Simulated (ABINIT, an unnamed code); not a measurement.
# SrCd2P2 (P-3m1): G0W0 on several meshes in ABINIT

How does the mesh move the gap of SrCd2P2 (P-3m1)?

Calculated with ABINIT 10.8.3; LDA and many-body steps on it, plane waves.

## 1. Starting point

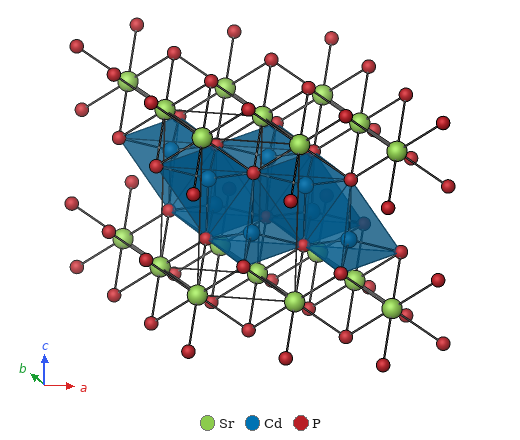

The cell as given, slightly off an axis (strontium green, cadmium blue, phosphorus red). 2×2×1 cells are drawn. Some periodic images of atoms are drawn too.

The cell and positions are those that the Materials Project relaxed with its own functionals (PBE, PBE+U or r2SCAN), kept fixed.

## 2. Empty states on the mesh, 3×3×2 mesh, 333 bands

This step: ABINIT 10.8.3; DFT, LDA, plane waves, norm-conserving pseudopotentials.

The sums over transitions need many empty states on a uniform mesh; this step solves for them.

Contents of run.abi:

```
acell 3*1.0 Angstrom
rprim 
  4.359522220972 0.000000000007 0.000000000000
  -2.179761110492 3.775456991721 0.000000000000
  0.000000000000 0.000000000000 7.311534070000
ntypat 3
znucl 38 48 15
natom 5
typat 1 2 2 3 3
xred 
  0.000000000000 0.000000000000 0.000000000000
  0.333333333333 0.666666666667 0.634871280000
  0.666666666667 0.333333333333 0.365128720000
  0.666666666667 0.333333333333 0.745674790000
  0.333333333333 0.666666666667 0.254325210000
pp_dirpath "pseudos"
pseudos "Sr.upf, Cd.upf, P.upf"
ecut 47
ngkpt 3 3 2
nshiftk 1
shiftk 0 0 0
kptopt 1
chksymbreak 0
iscf -2
irdden 1
istwfk *1
nband 333
nbdbuf 30
tolwfr 1e-09
nstep 60
prtvol 0
indata_prefix "in"
outdata_prefix "out"
tmpdata_prefix "tmp"
```

The run is started by

```console
> OMP_NUM_THREADS=1 mpirun -n 6 abinit run.abi > log
```

Numbers of over 12 decimals in the logs are rounded to 6 here.

The log of the run:

```text
.Version 10.8.3 of ABINIT. v10.8.2 released Aug 2026.

 Symmetries : space group P-3 m 1 (#164); Bravais hP (primitive hexag.)
[... echo of the input left out ...]
== DATASET  1 ==================================================================
-   mpi_nproc: 6, omp_nthreads: 1 (-1 if OMP is not activated)

--- !DatasetInfo
iteration_state: {dtset: 1, }
dimensions: {natom: 5, nkpt: 6, mband: 333, nsppol: 1, nspinor: 1, nspden: 1, mpw: 12546, }
cutoff_energies: {ecut:  47.0, pawecutdg:  -1.0, }
[...]
3.61736    3.62027    3.62027    3.62387    3.63691    3.63691    3.68397    3.68397
   3.68695    3.68843    3.69550    3.70186    3.71792    3.72192    3.72200    3.72491
   3.73056    3.73058    3.77042    3.77205    3.77314
 prteigrs : prtvol=0 or 1, do not print more k-points.

== END DATASET(S) ==============================================================
================================================================================

 -outvars: echo values of variables after computation  --------
            nband         333
             nkpt           6
          spgroup         164
 [... the other variables as echoed above ...]

 Calculation completed.
```

Elapsed: 7.2 min, on 6 MPI ranks of Intel Xeon at 2.60GHz (Ice Lake), shared host; peak memory 1 GiB.

Numbers from this step:

| Item | Value |
| --- | --- |
| gap | 0.5089 eV |
| k of the valence top | 0, 0, 0 |
| k of the conduction bottom | 0, 0, 0 |
| least direct gap | 0.5089 eV |
| k points computed | 6 |
| lowest point of the top converged band, above the valence top | 88.0857 eV |

On this mesh the gap is 0.509 eV.

The density comes from a self-consistent run that is not shown.

## 3. Screening, 3×3×2 mesh, 141 bands, screening to 141.5 eV

The RPA dielectric matrix is built and inverted for each q.

This step: RPA screening on LDA, plane waves, norm-conserving pseudopotentials.

run.abi, as its differences from that of step 2:

```diff
@@ -23,10 +23,11 @@
 chksymbreak 0
-iscf -2
-irdden 1
 istwfk *1
-nband 333
-nbdbuf 30
-tolwfr 1e-09
-nstep 60
-prtvol 0
+occopt 1
+irdwfk 1
+optdriver 3
+nband 141
+ecuteps 5.2
+inclvkb 2
+awtr 1
+symchi 1
 indata_prefix "in"
```

The run is started by

```console
> OMP_NUM_THREADS=1 mpirun -n 8 abinit run.abi > log
```

The log of the run:

```text
.Version 10.8.3 of ABINIT. v10.8.2 released Aug 2026.

 Symmetries : space group P-3 m 1 (#164); Bravais hP (primitive hexag.)
[... echo of the input left out ...]
== DATASET  1 ==================================================================
-   mpi_nproc: 8, omp_nthreads: 1 (-1 if OMP is not activated)

--- !DatasetInfo
iteration_state: {dtset: 1, }
dimensions: {natom: 5, nkpt: 6, mband: 141, nsppol: 1, nspinor: 1, nspden: 1, mpw: 12546, }
cutoff_energies: {ecut:  47.0, pawecutdg:  -1.0, }
electrons: {nelect:   6.00000000E+01, charge:   0.00000000E+00, occopt:   1.00000000E+00, tsmear:   1.00000000E-02, }

 SCREENING: Calculation of the susceptibility and dielectric matrices

 Based on a program developped by R.W. Godby, V. Olevano, G. Onida, and L. Reining.
 Incorporated in ABINIT by V. Olevano, G.-M. Rignanese, and M. Torrent.
.Using double precision arithmetic ; gwpc =  8

[... cell and pseudopotentials left out ...]
--------------------------------------------------------------------------------

 ==== K-mesh for the wavefunctions ====
 Number of points in the irreducible wedge :     6
[... list of points left out ...]
 Together with 12 symmetry operations and time-reversal symmetry
 yields    18 points in the full Brillouin Zone.

 ==== Q-mesh for the screening function ====
 Number of points in the irreducible wedge :     6
[... list of points left out ...]
 Together with 12 symmetry operations and time-reversal symmetry
 yields    18 points in the full Brillouin Zone.

 setmesh: FFT mesh size selected  =    30x   30x   60
          total number of points  =        54000

 vcoul_init : cutoff-mode = AUXILIARY_FUNCTION
 q-points for optical limit:   1
     1)      0.000010    0.000020    0.000030

- screening: taking advantage of time-reversal symmetry
- Maximum band index for partially occupied states nbvw = 30
- Remaining bands to be divided among processors   nbcw = 111
- Number of bands treated by each node ~13

 Number of electrons calculated from density =   60.0000; Expected =   60.0000
 average of density, n =  0.073882
 r_s =    1.4784
 omega_plasma =   26.2195 [eV]

 calculating chi0 at frequencies [eV] :
  1    0.000000E+00    0.000000E+00
  2    0.000000E+00    2.621950E+01

--------------------------------------------------------------------------------
  q-point number  1        q = ( 0.000000, 0.000000, 0.000000) [r.l.u.]
--------------------------------------------------------------------------------
[... chi0 elements left out ...]
 For q-point:  0.000010 0.000020 0.000030
  dielectric constant =  96.2407
  dielectric constant without local fields = 104.1342

  Average fulfillment of the sum rule on Im[epsilon] for q-point    1 :     52.73  [%]
[... wings left out ...]
  q-point number  2        q = ( 0.333333, 0.000000, 0.000000) [r.l.u.]
--------------------------------------------------------------------------------
[... chi0 elements left out ...]
  Average fulfillment of the sum rule on Im[epsilon] for q-point    2 :     57.05  [%]

 [... 4 further q-points ...]
```

Wall time 69 s (8 MPI ranks); peak memory 3.4 GiB; 9.2 min of CPU time.

This step gave:

- ε∞ with local fields, on this mesh, along the program's q direction: 96.24
- the same without local fields: 104.1
- plasma frequency: 26.22 eV
- plane waves in the screening matrix: 465

Local fields lower ε∞ by 8 %. The value itself is an artefact of the mesh, where one narrow direct gap carries too much weight.

## 4. 3×3×2

The self-energy is evaluated for the states that the input lists, and the levels follow from it, in one-shot runs by the linearised quasiparticle equation.

This step: G0W0 on LDA, plane waves, norm-conserving pseudopotentials.

run.abi, as its differences from that of step 3:

```diff
@@ -26,8 +26,15 @@
 irdwfk 1
-optdriver 3
+optdriver 4
 nband 141
+gwcalctyp 0
+ecutsigx 47
+symsigma 1
+nkptgw 1
+kptgw 
+  0.0000000000 0.0000000000 0.0000000000
+bdgw 
+  29 32
 ecuteps 5.2
-inclvkb 2
-awtr 1
-symchi 1
+irdscr 1
+ppmodel 1
 indata_prefix "in"
```

The log of the run:

```text
.Version 10.8.3 of ABINIT. v10.8.2 released Aug 2026.

 Symmetries : space group P-3 m 1 (#164); Bravais hP (primitive hexag.)
[... echo of the input left out ...]
== DATASET  1 ==================================================================
-   mpi_nproc: 8, omp_nthreads: 1 (-1 if OMP is not activated)

--- !DatasetInfo
iteration_state: {dtset: 1, }
dimensions: {natom: 5, nkpt: 6, mband: 141, nsppol: 1, nspinor: 1, nspden: 1, mpw: 12546, }
cutoff_energies: {ecut:  47.0, pawecutdg:  -1.0, }
electrons: {nelect:   6.00000000E+01, charge:   0.00000000E+00, occopt:   1.00000000E+00, tsmear:   1.00000000E-02, }

 SIGMA: Calculation of the GW corrections

 Based on a program developped by R.W. Godby, V. Olevano, G. Onida, and L. Reining.
 Incorporated in ABINIT by V. Olevano, G.-M. Rignanese, and M. Torrent.
.Using double precision arithmetic ; gwpc =  8

[... cell and pseudopotentials left out ...]
--------------------------------------------------------------------------------

 ==== K-mesh for the wavefunctions ====
 Number of points in the irreducible wedge :     6
[... list of points left out ...]
 Together with 12 symmetry operations and time-reversal symmetry
 yields    18 points in the full Brillouin Zone.

 ==== Q-mesh for screening function ====
 Number of points in the irreducible wedge :     6
[... list of points left out ...]
 Together with 12 symmetry operations and time-reversal symmetry
 yields    18 points in the full Brillouin Zone.

 vcoul_init : cutoff-mode = AUXILIARY_FUNCTION
 q-points for optical limit:   1
     1)      0.000010    0.000020    0.000030
 setmesh: FFT mesh size selected  =    45x   45x   90
          total number of points  =       182250

 Number of electrons calculated from density =   60.0000; Expected =   60.0000
 average of density, n =  0.073882
 r_s =    1.4784
 omega_plasma =   26.2195 [eV]

 === KS Band Gaps ===
  >>>> For spin  1
   Minimum direct gap =   0.5089 [eV], located at k-point      :   0.0000  0.0000  0.0000
   Fundamental gap    =   0.5089 [eV], Top of valence bands at :   0.0000  0.0000  0.0000
                                       Bottom of conduction at :   0.0000  0.0000  0.0000
 SIGMA fundamental parameters:
 PLASMON POLE MODEL  1
 number of plane-waves for SigmaX                12505
 number of plane-waves for SigmaC and W            465
 number of plane-waves for wavefunctions         12505
 number of bands                                   141
 number of independent spin polarizations            1
 number of spinorial components                      1
 number of k-points in IBZ                           6
 number of q-points in IBZ                           6
 number of symmetry operations                      12
 number of k-points in BZ                           18
 number of q-points in BZ                           18
 number of frequencies for dSigma/dE                 9
 frequency step for dSigma/dE [eV]                0.25
 number of omega for Sigma on real axis              0
 max omega for Sigma on real axis  [eV]           0.00
 zcut for avoiding poles [eV]                     0.10

 EPSILON^-1 parameters (SCR file):
 dimension of the eps^-1 matrix on file            465
 dimension of the eps^-1 matrix used               465
 number of plane-waves for wavefunctions         12505
 number of bands                                   141
 number of q-points in IBZ                           6
 number of frequencies                               2
 number of real frequencies                          1
 number of imag frequencies                          1

 matrix elements of self-energy operator (all in [eV])

 Perturbative Calculation

--- !SelfEnergy_ee
iteration_state: {dtset: 1, }
kpoint     : [   0.000,    0.000,    0.000, ]
spin       : 1
KS_gap     :    0.509
QP_gap     :    1.187
Delta_QP_KS:    0.678
data: !SigmaeeData |
     Band     E0 <VxcDFT>   SigX SigC(E0)      Z dSigC/dE  Sig(E)    E-E0       E
       29   6.796 -13.067 -14.871   1.562   0.778  -0.286 -13.255  -0.188   6.608
       30   6.796 -13.067 -14.871   1.562   0.778  -0.286 -13.255  -0.188   6.608
       31   7.305 -10.816  -6.518  -3.681   0.794  -0.259 -10.326   0.489   7.794
       32   7.520 -12.469  -8.044  -3.481   0.794  -0.259 -11.720   0.750   8.270

== END DATASET(S) ==============================================================
================================================================================

 -outvars: echo values of variables after computation  --------
           etotal      0.0000000000E+00
            nband         141
             nkpt           6
          spgroup         164
 [... the other variables as echoed above ...]

 Calculation completed.
```

Elapsed: 9.8 s, on 8 MPI ranks; peak memory 2.5 GiB.

Numbers from this step:

```yaml
g0w0_gap_on_the_points_computed: 1.186 eV
starting_gap_on_the_mesh: 0.5089 eV
k_of_the_valence_top: 0, 0, 0
k_of_the_conduction_bottom: 0, 0, 0
z_at_the_valence_top: 0.778
z_at_the_conduction_bottom: 0.794
least_direct_g0w0_gap_on_the_computed_points: 1.186 eV
```

The gap on the mesh goes from 0.51 eV to 1.19 eV, a correction of +0.68 eV.

## 5. Empty states on the mesh, 3×3×1 mesh, 155 bands

This step: DFT, LDA, plane waves, norm-conserving pseudopotentials.

run.abi, as its differences from that of step 4:

```diff
@@ -18,3 +18,3 @@
 ecut 47
-ngkpt 3 3 2
+ngkpt 3 3 1
 nshiftk 1
@@ -23,18 +23,10 @@
 chksymbreak 0
+iscf -2
+irdden 1
 istwfk *1
-occopt 1
-irdwfk 1
-optdriver 4
-nband 141
-gwcalctyp 0
-ecutsigx 47
-symsigma 1
-nkptgw 1
-kptgw 
-  0.0000000000 0.0000000000 0.0000000000
-bdgw 
-  29 32
-ecuteps 5.2
-irdscr 1
-ppmodel 1
+nband 155
+nbdbuf 14
+tolwfr 1e-09
+nstep 60
+prtvol 0
 indata_prefix "in"
```

The run is started by

```console
> OMP_NUM_THREADS=2 mpirun -n 3 abinit run.abi > log
```

The log of the run:

```text
.Version 10.8.3 of ABINIT. v10.8.2 released Aug 2026.

 Symmetries : space group P-3 m 1 (#164); Bravais hP (primitive hexag.)
[... echo of the input left out ...]
== DATASET  1 ==================================================================
-   mpi_nproc: 3, omp_nthreads: 2 (-1 if OMP is not activated)

--- !DatasetInfo
iteration_state: {dtset: 1, }
dimensions: {natom: 5, nkpt: 3, mband: 155, nsppol: 1, nspinor: 1, nspden: 1, mpw: 12520, }
cutoff_energies: {ecut:  47.0, pawecutdg:  -1.0, }
[...]
1.88419    1.89210    1.89210    1.93815    1.93815    1.94635    1.94699    1.94699
   1.95584    1.97862    1.99083    2.04165    2.04166    2.05160    2.05161    2.09178
   2.09285    2.09473    2.09799
 prteigrs : prtvol=0 or 1, do not print more k-points.

== END DATASET(S) ==============================================================
================================================================================

 -outvars: echo values of variables after computation  --------
            nband         155
             nkpt           3
          spgroup         164
 [... the other variables as echoed above ...]

 Calculation completed.
```

Run time: 86 s. Hardware: 3 MPI ranks; peak memory 0.46 GiB.

This step gave:

```yaml
gap: 0.5089 eV
k_of_the_valence_top: 0, 0, 0
k_of_the_conduction_bottom: 0, 0, 0
least_direct_gap: 0.5089 eV
k_points_computed: 3
lowest_point_of_the_top_converged_band_above_the_valence_top: 45.84 eV
```

On this mesh the gap is 0.509 eV.

## 6. Screening, 3×3×1 mesh, 141 bands, screening to 141.5 eV

This step: RPA screening on LDA, plane waves, norm-conserving pseudopotentials.

run.abi, as its differences from that of step 5:

```diff
@@ -23,10 +23,11 @@
 chksymbreak 0
-iscf -2
-irdden 1
 istwfk *1
-nband 155
-nbdbuf 14
-tolwfr 1e-09
-nstep 60
-prtvol 0
+occopt 1
+irdwfk 1
+optdriver 3
+nband 141
+ecuteps 5.2
+inclvkb 2
+awtr 1
+symchi 1
 indata_prefix "in"
```

The run is started by

```console
> OMP_NUM_THREADS=1 mpirun -n 8 abinit run.abi > log
```

The log of the run:

```text
.Version 10.8.3 of ABINIT. v10.8.2 released Aug 2026.

 Symmetries : space group P-3 m 1 (#164); Bravais hP (primitive hexag.)
[... echo of the input left out ...]
== DATASET  1 ==================================================================
-   mpi_nproc: 8, omp_nthreads: 1 (-1 if OMP is not activated)

--- !DatasetInfo
iteration_state: {dtset: 1, }
dimensions: {natom: 5, nkpt: 3, mband: 141, nsppol: 1, nspinor: 1, nspden: 1, mpw: 12520, }
cutoff_energies: {ecut:  47.0, pawecutdg:  -1.0, }
electrons: {nelect:   6.00000000E+01, charge:   0.00000000E+00, occopt:   1.00000000E+00, tsmear:   1.00000000E-02, }

 SCREENING: Calculation of the susceptibility and dielectric matrices

 Based on a program developped by R.W. Godby, V. Olevano, G. Onida, and L. Reining.
 Incorporated in ABINIT by V. Olevano, G.-M. Rignanese, and M. Torrent.
.Using double precision arithmetic ; gwpc =  8

[... cell and pseudopotentials left out ...]
--------------------------------------------------------------------------------

 ==== K-mesh for the wavefunctions ====
 Number of points in the irreducible wedge :     3
[... list of points left out ...]
 Together with 12 symmetry operations and time-reversal symmetry
 yields     9 points in the full Brillouin Zone.

 ==== Q-mesh for the screening function ====
 Number of points in the irreducible wedge :     3
[... list of points left out ...]
 Together with 12 symmetry operations and time-reversal symmetry
 yields     9 points in the full Brillouin Zone.

 setmesh: FFT mesh size selected  =    30x   30x   60
          total number of points  =        54000

 vcoul_init : cutoff-mode = AUXILIARY_FUNCTION
 q-points for optical limit:   1
     1)      0.000010    0.000020    0.000030

- screening: taking advantage of time-reversal symmetry
- Maximum band index for partially occupied states nbvw = 30
- Remaining bands to be divided among processors   nbcw = 111
- Number of bands treated by each node ~13

 Number of electrons calculated from density =   60.0000; Expected =   60.0000
 average of density, n =  0.073882
 r_s =    1.4784
 omega_plasma =   26.2195 [eV]

 calculating chi0 at frequencies [eV] :
  1    0.000000E+00    0.000000E+00
  2    0.000000E+00    2.621950E+01

--------------------------------------------------------------------------------
  q-point number  1        q = ( 0.000000, 0.000000, 0.000000) [r.l.u.]
--------------------------------------------------------------------------------
[... chi0 elements left out ...]
 For q-point:  0.000010 0.000020 0.000030
  dielectric constant = 160.4257
  dielectric constant without local fields = 181.3345

  Average fulfillment of the sum rule on Im[epsilon] for q-point    1 :     52.74  [%]
[... wings left out ...]
  q-point number  2        q = ( 0.333333, 0.000000, 0.000000) [r.l.u.]
--------------------------------------------------------------------------------
[... chi0 elements left out ...]
  Average fulfillment of the sum rule on Im[epsilon] for q-point    2 :     57.06  [%]

 [... 1 further q-points ...]
```

The job ended after 26 s (8 MPI ranks; peak memory 2.3 GiB; 3.5 min of CPU time).

This step gave:

| Quantity | Value |
| --- | --- |
| ε∞ with local fields, on this mesh, along the program's q direction | 160.4 |
| the same without local fields | 181.3 |
| plasma frequency | 26.22 eV |
| plane waves in the screening matrix | 465 |

(Part 1 of 2 ends here.)

[Paths, hosts, dates, memory and timing lines, banners, echoed tables and standing remarks are left out of the program output.]

[Logs are printed without paths, hosts, clocks, repeated set-up lines and the standing remarks that a program may print on its own settings, such as how far it seeks lower states.]

[Runs of the session that timed out or met a known fault of the program may be left out.]

[Hosts, paths, dates, database ids (printed as entryN), source tags and the programs' standing remarks are cut or masked in the printed files.]

[G0W0 gaps are taken among the corrected bands and points alone; a level outside them can change the order at an edge.]

[Where the unnamed code stands beside ABINIT at settings called matched, ABINIT's density can come from a denser mesh and the files from another edition; pairs whose starting gaps differed by over 0.03 eV were left out, so agreement reads better than it is.]
